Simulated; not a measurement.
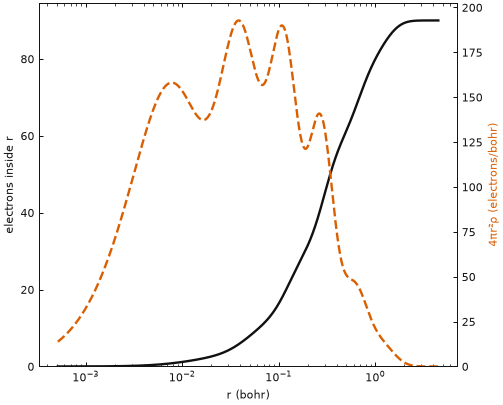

Cf⁸⁺ (Z = 98, 90 electrons); electrons: [Xe] 4f14 5d10 5f5 6s1 6p6 (5f5/2: 5). Level of theory: Dirac Kohn-Sham, BLYP, spin-unpolarised, spherical densities, finite nucleus. Computed with the in-house radial solver.

The plot shows the number of electrons inside radius r (solid) and the radial density 4πr²ρ (dashed).

### Describe it and give its main numbers.

The count levels off at 90 electrons. Half of them lie within 0.300 bohr, 90 % within 1.05 bohr and 99 % within 1.91 bohr. The radial density has minima at 0.0165, 0.0675 and 0.190 bohr, where the count stands at 2.1, 10.8 and 30.3; these part the shells that the density resolves.

Cost: the run behind this took 0.15 s of wall time on one thread (processor not recorded).
